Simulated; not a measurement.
**AlGaHF (singlet): one geometry, many settings**

Aim: run AlGaHF (singlet) at one geometry under a spread of methods and options, and see what each costs and gives.

Computed with an electronic-structure code, Gaussian basis. Level: the settings change from run to run.

27 further runs of the same task are left out: 17 that didn't finish, 10 set aside as unsound or not needed.

## 1. What is computed

The geometry is a PBE0/def2-TZVP stationary point (not a proven minimum) of the parent state, kept for this charge and spin. No spin-orbit coupling is included. The filled d shell of Ga may be among the frozen orbitals whatever the setting's name suggests; the logs give the count.

4 atoms, charge 0, spin multiplicity 1.

Atoms are counted from 1 here; the program's logs count them from 0.

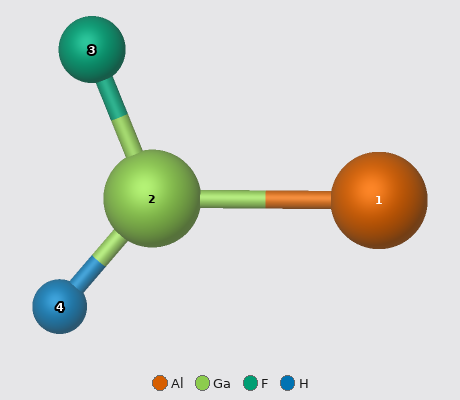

The geometry (aluminium orange, gallium green, fluorine teal, hydrogen blue); atoms are numbered from 1 in the order of the file.

## 2. MP2 on RHF/def2-SVP

in.yaml reads:

```yaml
crystal:
  periodic: [false, false, false]
  atoms:
    - {symbol: Al, position_ang: [0.000000, -0.281835, 2.028359]}
    - {symbol: Ga, position_ang: [0.000000, 0.366101, -0.374949]}
    - {symbol: F, position_ang: [0.000000, -1.038096, -1.449566]}
    - {symbol: H, position_ang: [0.000000, 1.786664, -1.038005]}
basis:
  gaussian: {orbitals: def2-SVP}
magnetization: {spin_polarized: false}
correlation: {method: mp2, electrons: all}
```

On the command line:

```
dft run in.yaml --threads 1 --pin off --events-out ev --progress --plain --max-ram 2393MiB
```

Log:

```text
Functional definition: HF
  name "HF"
  cite "Fock, Z. Phys. 61, 126 (1930) doi:10.1007/BF01340294"
  parent pbe
  exchange = exact_x
  correlation = 0
658 factors; integrals over basis functions are off by at most 1.3e-3 eV
mean field evaluation 1: about -61625.0154 eV, gradient 3.2e1 eV
mean field evaluation 2: about -61625.0263 eV, gradient 3.2e1 eV
mean field evaluation 4: about -61627.5278 eV, gradient 2.4e0 eV
mean field evaluation 8: about -61627.5890 eV, gradient 3.9e-1 eV
mean field evaluation 16: about -61601.0461 eV, gradient 3.2e1 eV
mean field evaluation 32: about -61601.0461 eV, gradient 3.2e1 eV
mean field -61627.59119119 eV, -2264.7722035946 hartree, gradient 5.2e-6 eV, S^2 0.000000; 3 other end points of the search recorded, 0 dependent functions left out; unrestricted orbitals would lower it
reference -61627.59119119 eV, -2264.7722035946 hartree; 27, 27 occupied and 42, 42 virtual orbitals, 658 factors
second order -13.29340709 eV of doubles, -0.00000000 eV of singles
Total energy: -61640.88459828 eV, -2265.2607272944 hartree
```

Wall time 6 s (1 thread of Intel Xeon at 2.50GHz, shared host).

## 3. MP2 on RHF/cc-pVDZ

in.yaml, as its differences from that of step 2:

```diff
@@ -8,4 +8,4 @@
 basis:
-  gaussian: {orbitals: def2-SVP}
+  gaussian: {orbitals: cc-pVDZ}
 magnetization: {spin_polarized: false}
-correlation: {method: mp2, electrons: all}
+correlation: {method: mp2, electrons: outside_noble_gas}
```

The command is unchanged.

Log:

```text
Functional definition: HF
  name "HF"
  cite "Fock, Z. Phys. 61, 126 (1930) doi:10.1007/BF01340294"
  parent pbe
  exchange = exact_x
  correlation = 0
681 factors; integrals over basis functions are off by at most 7.3e-4 eV
mean field evaluation 1: about -61635.4062 eV, gradient 3.2e1 eV
mean field evaluation 2: about -61635.4257 eV, gradient 3.2e1 eV
mean field evaluation 4: about -61637.9552 eV, gradient 2.3e0 eV
mean field evaluation 8: about -61638.0226 eV, gradient 2.3e-1 eV
mean field evaluation 16: about -61611.1967 eV, gradient 3.2e1 eV
mean field evaluation 32: about -61611.1967 eV, gradient 3.2e1 eV
mean field -61638.02428060 eV, -2265.1556125587 hartree, gradient 7.7e-6 eV, S^2 0.000000; 3 other end points of the search recorded, 0 dependent functions left out; unrestricted orbitals would lower it
20 core orbitals not correlated, not the lowest: weight in the atoms' cores, before any rotation towards them, 0.967 or more for the frozen orbitals, at most 0.038 for the correlated occupied ones
reference -61638.02428060 eV, -2265.1556125587 hartree; 7, 7 occupied and 37, 37 virtual orbitals, 681 factors
second order -7.89841194 eV of doubles, -0.00000000 eV of singles
Total energy: -61645.92269254 eV, -2265.4458738436 hartree
```

Run time: 6.5 s. Hardware: 1 thread of Intel Xeon at 2.50GHz, shared host.

## 4. BCCD on RHF/cc-pVDZ

in.yaml, as its differences from that of step 3:

```diff
@@ -10,2 +10,4 @@
 magnetization: {spin_polarized: false}
-correlation: {method: mp2, electrons: outside_noble_gas}
+correlation: {method: bccd, electrons: outside_noble_gas}
+accuracy: high
+output: {forces: true}
```

Same command.

Log:

```text
Functional definition: HF
  name "HF"
  cite "Fock, Z. Phys. 61, 126 (1930) doi:10.1007/BF01340294"
  parent pbe
  exchange = exact_x
  correlation = 0
1337 factors; integrals over basis functions are off by at most 4.5e-9 eV
mean field evaluation 1: about -61635.3919 eV, gradient 3.2e1 eV
mean field evaluation 2: about -61635.4221 eV, gradient 3.2e1 eV
mean field evaluation 4: about -61637.9544 eV, gradient 2.3e0 eV
mean field evaluation 8: about -61638.0227 eV, gradient 2.3e-1 eV
mean field evaluation 16: about -61638.0244 eV, gradient 1.0e-7 eV
mean field evaluation 32: about -61634.7673 eV, gradient 2.1e-2 eV
mean field evaluation 64: about -61634.6870 eV, gradient 3.3e0 eV
mean field evaluation 96: about -61638.0238 eV, gradient 3.7e-1 eV
mean field -61638.02443124 eV, -2265.1556180947 hartree, gradient 4.9e-9 eV, S^2 0.000000; 3 other end points of the search recorded, 0 dependent functions left out; unrestricted orbitals would lower it
determinant -61638.02443124 eV, -2265.1556180947 hartree, with singles and doubles -61646.73103922 eV, -2265.4755800362 hartree
determinant -61634.76242342 eV, -2265.0357415181 hartree, with singles and doubles -61643.74416483 eV, -2265.3658144271 hartree
20 core orbitals not correlated, not the lowest: weight in the atoms' cores, before any rotation towards them, 0.967 or more for the frozen orbitals, at most 0.038 for the correlated occupied ones
reference -61638.02443124 eV, -2265.1556180947 hartree; 7, 7 occupied and 37, 37 virtual orbitals, 1337 factors
second order -7.89847055 eV of doubles, -0.00000000 eV of singles
cycle   1  -8.68205117 eV  change    2.5e-2 eV  update   1.2e-2
cycle   2  -8.68266555 eV  change   -6.1e-4 eV  update   3.8e-3
cycle   3  -8.68442002 eV  change   -1.8e-3 eV  update   1.6e-3
cycle   4  -8.68298459 eV  change    1.4e-3 eV  update   7.0e-4
cycle   5  -8.68333583 eV  change   -3.5e-4 eV  update   4.3e-4
cycle   6  -8.68378070 eV  change   -4.4e-4 eV  update   1.9e-4
cycle   7  -8.68377581 eV  change    4.9e-6 eV  update   9.2e-5
cycle   8  -8.68375674 eV  change    1.9e-5 eV  update   3.5e-5
cycle   9  -8.68375284 eV  change    3.9e-6 eV  update   1.7e-5
cycle  10  -8.68375626 eV  change   -3.4e-6 eV  update   7.8e-6
cycle  11  -8.68375105 eV  change    5.2e-6 eV  update   4.1e-6
cycle  12  -8.68375145 eV  change   -4.0e-7 eV  update   2.2e-6
cycle  13  -8.68375155 eV  change   -1.0e-7 eV  update   1.1e-6
cycle  14  -8.68375156 eV  change   -1.9e-8 eV  update   6.4e-7
cycle  15  -8.68375175 eV  change   -1.9e-7 eV  update   3.5e-7
cycle  16  -8.68375181 eV  change   -6.1e-8 eV  update   1.8e-7
cycle  17  -8.68375186 eV  change   -5.4e-8 eV  update   8.6e-8
cycle  18  -8.68375186 eV  change    6.5e-9 eV  update   5.4e-8
cycle  19  -8.68375181 eV  change    4.5e-8 eV  update   3.9e-8
cycle  20  -8.68375163 eV  change    1.9e-7 eV  update   1.1e-7
cycle  21  -8.68375162 eV  change    6.4e-9 eV  update   4.8e-8
cycle  22  -8.68375161 eV  change    1.5e-8 eV  update   2.1e-8
cycle  23  -8.68375161 eV  change  -8.3e-10 eV  update   1.1e-8
cycle  24  -8.68375161 eV  change   -4.5e-9 eV  update   4.8e-9
cycle  25  -8.68375161 eV  change   -2.3e-9 eV  update   2.3e-9
cycle  26  -8.68375161 eV  change   -1.7e-9 eV  update   1.2e-9
the calculation of the forces begins
mean field evaluation 128: about -61637.9761 eV, gradient 4.7e-1 eV
Total energy: -61646.70818286 eV, -2265.4747400805 hartree
Atom 0 at     0.000000    -0.281835     2.028359 Å, force    -0.000000    -0.494909     1.677577 eV/Å
Atom 1 at     0.000000     0.366101    -0.374949 Å, force     0.000000     0.575829    -0.462722 eV/Å
Atom 2 at     0.000000    -1.038096    -1.449566 Å, force    -0.000000    -0.440966    -0.657918 eV/Å
Atom 3 at     0.000000     1.786664    -1.038005 Å, force    -0.000000     0.360047    -0.556937 eV/Å
Dipole moment:     0.000000     0.279559     0.365865 e Å
```

Run time: 36 s. Hardware: 1 thread of Intel Xeon at 2.50GHz, shared host; peak memory 0.27 GiB.

From the report: correlation -8.6838 eV; largest double amplitude 0.09.

## 5. HF/cc-pVDZ

in.yaml, as its differences from that of step 4:

```diff
@@ -8,6 +8,5 @@
 basis:
-  gaussian: {orbitals: cc-pVDZ}
+  gaussian: {orbitals: cc-pVDZ, fitting: {mean_field: def2-universal-jkfit}}
 magnetization: {spin_polarized: false}
-correlation: {method: bccd, electrons: outside_noble_gas}
-accuracy: high
-output: {forces: true}
+hamiltonian: {xc: hf}
+output: {forces: true, orbitals: {seedname: orbitals}}
```

The command is unchanged.

Log:

```text
Functional definition: HF
  name "HF"
  cite "Fock, Z. Phys. 61, 126 (1930) doi:10.1007/BF01340294"
  parent pbe
  exchange = exact_x
  correlation = 0
489 factors; integrals over basis functions are off by at most 3.7e-1 eV
mean field evaluation 1: about -61635.4248 eV, gradient 3.2e1 eV
mean field evaluation 2: about -61637.0975 eV, gradient 2.4e1 eV
mean field evaluation 4: about -61638.0132 eV, gradient 6.0e-1 eV
mean field evaluation 8: about -61612.3549 eV, gradient 4.0e1 eV
mean field -61638.02120814 eV, -2265.1554996479 hartree, gradient 5.0e-6 eV, S^2 0.000000; 0 other end points of the search recorded, 0 dependent functions left out
the calculation of the forces begins
reference -61638.02120814 eV, -2265.1554996479 hartree; 27, 27 occupied and 37, 37 virtual orbitals, 489 factors
Total energy: -61638.02120814 eV, -2265.1554996479 hartree
Atom 0 at     0.000000    -0.281835     2.028359 Å, force    -0.000000    -0.513600     1.707178 eV/Å
Atom 1 at     0.000000     0.366101    -0.374949 Å, force     0.000000     0.443726    -0.753736 eV/Å
Atom 2 at     0.000000    -1.038096    -1.449566 Å, force     0.000000    -0.120341    -0.435231 eV/Å
Atom 3 at     0.000000     1.786664    -1.038005 Å, force     0.000000     0.190216    -0.518211 eV/Å
Dipole moment:     0.000000     0.350779     0.335769 e Å
```

Run time: 1.5 s. Hardware: 1 thread of Intel Xeon at 2.50GHz, shared host.

## 6. MP2 on UHF/def2-SVP

in.yaml, as its differences from that of step 5:

```diff
@@ -8,5 +8,4 @@
 basis:
-  gaussian: {orbitals: cc-pVDZ, fitting: {mean_field: def2-universal-jkfit}}
-magnetization: {spin_polarized: false}
-hamiltonian: {xc: hf}
-output: {forces: true, orbitals: {seedname: orbitals}}
+  gaussian: {orbitals: def2-SVP}
+magnetization: {spin_polarized: true, initial_magnetization: 0}
+correlation: {method: mp2, electrons: outside_noble_gas}
```

The command is unchanged.

Log:

```text
Functional definition: HF
  name "HF"
  cite "Fock, Z. Phys. 61, 126 (1930) doi:10.1007/BF01340294"
  parent pbe
  exchange = exact_x
  correlation = 0
658 factors; integrals over basis functions are off by at most 1.3e-3 eV
mean field evaluation 1: about -61625.0154 eV, gradient 2.2e1 eV
mean field evaluation 2: about -61625.0263 eV, gradient 2.2e1 eV
mean field evaluation 4: about -61627.5277 eV, gradient 1.7e0 eV
mean field evaluation 8: about -61627.5890 eV, gradient 2.8e-1 eV
mean field evaluation 16: about -61627.5912 eV, gradient 6.1e-7 eV
mean field evaluation 32: about -61627.7717 eV, gradient 1.1e-6 eV
mean field evaluation 64: about -61627.0794 eV, gradient 2.0e-6 eV
mean field evaluation 96: about -61627.0782 eV, gradient 3.3e-1 eV
mean field -61627.77172042 eV, -2264.7788379214 hartree, gradient 1.2e-6 eV, S^2 0.631604; 10 other end points of the search recorded, 0 dependent functions left out
20 core orbitals not correlated, not the lowest: weight in the atoms' cores, before any rotation towards them, 0.961 or more for the frozen orbitals, at most 0.044 for the correlated occupied ones
reference -61627.77172042 eV, -2264.7788379214 hartree; 7, 7 occupied and 42, 42 virtual orbitals, 658 factors
second order -7.57312792 eV of doubles, -0.00000000 eV of singles
Total energy: -61635.34484834 eV, -2265.0571452391 hartree
```

Run time: 17 s. Hardware: 1 thread of Intel Xeon at 2.50GHz, shared host.

From the report: ⟨S²⟩ of the determinant 0.632 (pure singlet: 0.00). The determinant is far from a pure spin state, so its energy mixes those of several spin states (harmless only where they are near-degenerate, as at dissociation).

## 7. NEVPT2(4,6)/6-31G

in.yaml, as its differences from that of step 6:

```diff
@@ -8,4 +8,3 @@
 basis:
-  gaussian: {orbitals: def2-SVP}
-magnetization: {spin_polarized: true, initial_magnetization: 0}
-correlation: {method: mp2, electrons: outside_noble_gas}
+  gaussian: {orbitals: 6-31G}
+correlation: {method: sc_nevpt2, electrons: outside_noble_gas, active_space: {window: {electrons: 4, orbitals: 6}, states: [{multiplicity: 1, weights: [0.5, 1, 1, 0.5]}, {multiplicity: 3, weights: [1]}], root: 0}}
```

Same command.

Log:

```text
Functional definition: HF
  name "HF"
  cite "Fock, Z. Phys. 61, 126 (1930) doi:10.1007/BF01340294"
  parent pbe
  exchange = exact_x
  correlation = 0
936 factors; integrals over basis functions are off by at most 1.9e-7 eV
mean field evaluation 1: about -61626.1577 eV, gradient 3.2e1 eV
mean field evaluation 2: about -61626.1959 eV, gradient 3.2e1 eV
mean field evaluation 4: about -61628.7212 eV, gradient 2.3e0 eV
mean field evaluation 8: about -61628.7796 eV, gradient 3.5e-1 eV
mean field evaluation 16: about -61628.7813 eV, gradient 2.5e-6 eV
mean field evaluation 32: about -61627.1225 eV, gradient 3.7e0 eV
mean field -61628.78125984 eV, -2264.8159378108 hartree, gradient 2.5e-6 eV, S^2 0.000000; 3 other end points of the search recorded, 0 dependent functions left out; unrestricted orbitals would lower it
reference -61628.78125984 eV, -2264.8159378108 hartree; 27, 27 occupied and 26, 26 virtual orbitals, 936 factors
state -61629.56038469 eV, -2264.8445701209 hartree
state -61628.18320535 eV, -2264.7939597137 hartree
state -61627.55199486 eV, -2264.7707631562 hartree
state -61626.65890870 eV, -2264.7379428450 hartree
state -61629.56038469 eV, -2264.8445701209 hartree; corrected -61634.14666682 eV, -2265.0131128806 hartree
state -61628.18320535 eV, -2264.7939597137 hartree; corrected -61632.76652890 eV, -2264.9623937475 hartree
state -61627.55199486 eV, -2264.7707631562 hartree; corrected -61632.11581466 eV, -2264.9384804403 hartree
state -61626.65890870 eV, -2264.7379428450 hartree; corrected -61631.22751273 eV, -2264.9058359463 hartree
state -61629.21141867 eV, -2264.8317458561 hartree
state -61629.21141867 eV, -2264.8317458561 hartree; corrected -61633.70699312 eV, -2264.9969551702 hartree
Total energy: -61634.14666682 eV, -2265.0131128806 hartree
```

Wall time 18 s (1 thread of Intel Xeon at 2.50GHz, shared host).

From the report: 113 determinants; active occupations (of the averaged states) 1.94, 1.00, 0.74, 0.27, 0.03, 0.02.

(Part 1 of 2 ends here.)
